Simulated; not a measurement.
## Single-point calculation of Ca₂Si

The run: single-point calculation of Ca₂Si (3 atoms in the cell). Method and program: DFT PBE, scalar-relativistic, plane waves, PAW, no spin polarisation.

The structure derives from a Materials Project entry. Figures and captions count atoms from 1; the log counts them from 0 in places.

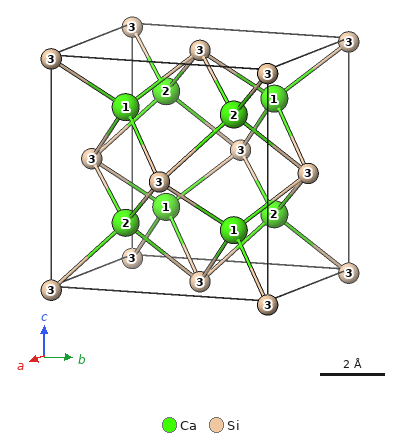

The structure as given in the input (ball-and-stick view of the cell 4 times as large as that of the calculation, set on its symmetry axes, seen slightly off an axis; atoms are numbered from 1 in the order of the input).

Summary:

```tsv
quantity	value
outcome	converged
space group (tolerance 0.01 Å)	Fmm2 (42)
electrons treated	24
free energy	−4270.6833 eV
Fermi energy	5.463 eV
gap on the k-point mesh	0.27 eV
pressure	0.31 GPa
largest force (length of the vector)	0.622 eV/Å
hardware	1 thread of Intel Xeon (Sapphire Rapids), 10 GiB of memory available, shared host
wall time	13 s
peak memory	0.48 GiB
```

Input:
```yaml
crystal:
  lattice:
    - [0.0, 3.7080499917, 3.331871007]
    - [3.7080499917, 0.0, 3.331871007]
    - [3.7080499917, 3.7080499917, 0.0]
  atoms:
    - { symbol: Ca, position: [0.7440342782, 0.7559657218, 0.7559657218] }
    - { symbol: Ca, position: [0.2440342782, 0.2559657218, 0.2559657218] }
    - { symbol: Si, position: [0.0170264695, -0.0170264695, -0.0170264695] }
basis:
  ecutwfc: 420
kpoints:
  mp_grid: { grid: [8, 8, 8] }
hamiltonian:
  xc: pbe
scf:
  occupations: { method: gaussian, width: 0.05 }
output:
  forces: true
  stress: true
  eigenvalues: true
```

Launched with:
```bash
dft run input.yaml --threads 1 --pin off --max-ram 2048MiB --backend cpu --events-out ev --progress --plain --runs-dir out
```

Output:
```
Engine: dft, x86_64-unknown-linux-gnu
Pseudopotentials: kind: paw
Pseudopotential: Ca, paw, valence charge 10, recommended cutoff 420 eV (normal), Ca.paw
Pseudopotential: Si, paw, valence charge 4, recommended cutoff 420 eV (normal), Si.paw
Functional definition: PBE
  parameter kappa = 0.804
  parameter beta = 0.06672455060314922
  exchange = pbe_x(kappa = kappa, mu = beta*pi^2/3)
  correlation = pbe_c(beta = beta)
Crystal: 3 atoms, lattice volume = 91.624 Å³
Basis set: ecut = 420 eV, 1811 PW (Γ), exchange–correlation on 72×72×72 points (8 copies of the dense FFT grid, shifted against one another)
Bands: 16, of which v1, the nominal top of the filled ones, is band 12 counted from 1 (11 counted from 0)
Symmetry: 4 space group operations
Space group: Fmm2 (ITA 42), of the structure as read, at distance tolerance 4.5e-5 Å
k-points: 95 of 512 (time reversal used)
Non-local potential: Ca, projectors of the file, l = 0: 3, l = 1: 2, l = 2: 2
Non-local potential: Si, projectors of the file, l = 0: 2, l = 1: 2, l = 2: 2
PAW form: soft (Blöchl's): semilocal exchange-correlation on the pseudo side does not see the compensation charge
PAW one-centre angular grid: Ca, 110 points (default); XC on 64 Gauss nodes
PAW one-centre angular grid: Si, 110 points (default); XC on 64 Gauss nodes
Initial density: superposition of atomic densities (neutral atoms: chi_scale 0, normalization atom), corrected by the library's trained network
Initial wavefunctions: pseudopotential atomic-orbital guess
Functional: x = pbe(κ = 0.804, μ = 0.2195149727645171), c = pbe(β = 0.06672455060314922)
SCF iter   1: F=—  HF=-4270.681743 eV  |F-HF|=—  |Δ(HF+E_count)|=         —  Δρ=1.46e-3  dr2=2.33e-3  ethr=1.77e-3  ⟨swp⟩=7.3  Hψ=9653  notcnv=0
preconditioner: auto → none  [insulator: Δε(μ)=0.247 eV  Ē_g=4.505 eV  σ=0.050 eV  W_gap=1.00  n_scr=14 (ndim 8)  ℏωp=11.0 eV  f_vac=0.000  D(μ)=0.00/eV (n_scr^D=0)  ε∞_Penn≈6.9]
SCF iter   2: F=—  HF=-4270.682940 eV  |F-HF|=—  |Δ(HF+E_count)|=   1.20e-3  Δρ=6.97e-4  dr2=3.91e-4  ethr=9.72e-6  ⟨swp⟩=2.8  Hψ=3277  notcnv=0
SCF iter   3: F=—  HF=-4270.683238 eV  |F-HF|=—  |Δ(HF+E_count)|=   2.99e-4  Δρ=2.64e-4  dr2=6.98e-5  ethr=1.63e-6  ⟨swp⟩=2.0  Hψ=1900  notcnv=0
SCF iter   4: F=—  HF=-4270.683277 eV  |F-HF|=—  |Δ(HF+E_count)|=   3.82e-5  Δρ=7.33e-5  dr2=6.42e-6  ethr=2.91e-7  ⟨swp⟩=2.0  Hψ=1900  notcnv=0
SCF iter   5: F=—  HF=-4270.683279 eV  |F-HF|=—  |Δ(HF+E_count)|=   2.71e-6  Δρ=1.61e-5  dr2=5.59e-7  ethr=2.67e-8  ⟨swp⟩=2.8  Hψ=2369  notcnv=0
SCF iter   6: F=-4270.683279 eV  HF=-4270.683279 eV  |F-HF|=1.39e-8  |Δ(HF+E_count)|=   5.86e-8  Δρ=4.90e-6  dr2=1.98e-8  ethr=4.17e-10  ⟨swp⟩=6.1  Hψ=7200  notcnv=0
SCF 1 converged in 6 iterations: F = -4270.683279 eV  dr2 = 1.98e-8
  greatest PAW one-centre occupation: 0.995 electrons in one spin orbital (limit 2), on the Ca atom at site 1 (counted from 0), in its partial waves of l = 0
SCF converged after 6 iterations
Free energy (F): -4270.683279 eV
Harris-Foulkes:  -4270.683279 eV  (|F-HF|=1.39e-8)
Internal energy: -4270.683279 eV  (E = F + TS)
E sigma→0 (E₀):  -4270.683279 eV
Entropy (-TS):   -0.000000 eV (-0.000 meV/atom)
Fermi energy:    5.463102 eV
--- Per-component energies (eV) ---
  E_band       = -315.360198
  E_kinetic    = 594.158496
  E_local      = -1694.500091  (includes V_loc(G=0)·N_el)
  E_nonlocal   = 153.175236
  E_hartree    = 575.576498
  E_xc         = -328.788203
  E_vxc        = -387.947635  (∫ρ·V_xc dr)
  E_paw        = -2229.311322  (= ΣΔE_a)
  E_vpaw       = -131.398686  (= ΣTr[D̂ρ^β])
  E_aug_tail   = -0.000006  (compensation charges beyond the density's cutoff)
  E_ewald      = -1340.993887
  E_smearing   = -0.000000  (= −TS)
  E_closure    = 0.000000  (closes the sum)
  Σ components = -4270.683279   (vs F -4270.683279, Δ=0.00e0)
--- Forces (eV/Å), atoms counted from 1 ---
  atom   1  Ca    -0.31091860     0.00000000     0.00000000
  atom   2  Ca    -0.31091860     0.00000000     0.00000000
  atom   3  Si     0.62177534     0.00000000    -0.00000000
  max |Σ_I F_I| component: 6.19e-5 eV/Å
--- Stress (GPa, compression-positive) ---
       -2.265263       0.000000      -0.000000
        0.000000      -1.945855       0.000000
       -0.000000       0.000000       5.154480
  P = ⅓ Tr σ = 0.3145 GPa (3.145 kbar)
--- Band table (eV; the first three rows and the last of 95) ---
  k-point 0: bands = ["-35.5224", "-35.4688", "-16.7483", "-16.5254", "-16.5213", "-16.4493", "-16.4468", "-16.4277", "-1.4145", "4.6306", "4.6592", "4.9845", "6.6285", "6.9181", "7.2773", "9.6726"]
  k-point 1: bands = ["-35.5203", "-35.4708", "-16.7374", "-16.5242", "-16.5192", "-16.4530", "-16.4502", "-16.4400", "-1.3265", "4.3754", "4.6818", "4.9504", "6.8604", "6.9600", "7.6249", "9.2954"]
  k-point 2: bands = ["-35.5144", "-35.4765", "-16.7061", "-16.5229", "-16.5130", "-16.4729", "-16.4622", "-16.4591", "-1.0981", "3.8321", "4.7592", "5.0579", "7.0696", "7.1437", "8.1898", "8.8876"]
  k-point 94: bands = ["-35.5031", "-35.4870", "-16.7895", "-16.5686", "-16.5672", "-16.4335", "-16.4122", "-16.3895", "-0.4592", "3.5273", "4.8310", "4.8577", "5.8529", "6.4447", "8.0308", "8.6633"]
```

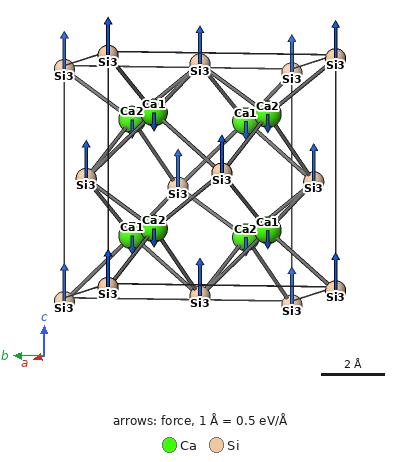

Forces on the atoms as blue arrows (ball-and-stick view of the cell 4 times as large as that of the calculation, set on its symmetry axes, seen at an oblique angle; atoms are numbered from 1 in the order of the input). The largest act on Si3 (0.62 eV/Å); Ca1, Ca2 (0.31 eV/Å). The geometry is not a stationary point of this energy.

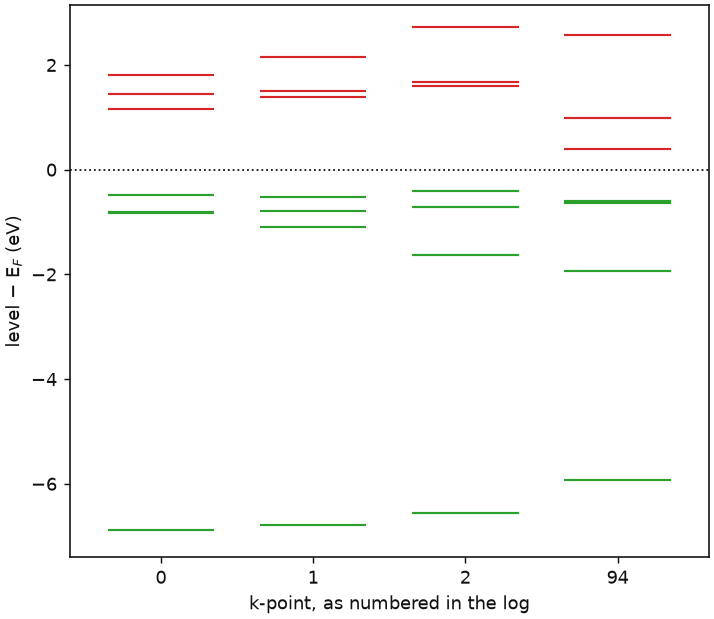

Kohn–Sham levels near the Fermi level (dotted) at the few k-points that the log prints; levels within 0.02 eV of each other stand side by side. Among these points the highest filled and lowest empty levels are 0.79 eV apart; the gap on the full mesh, 0.27 eV, has an edge at a point that isn't printed.
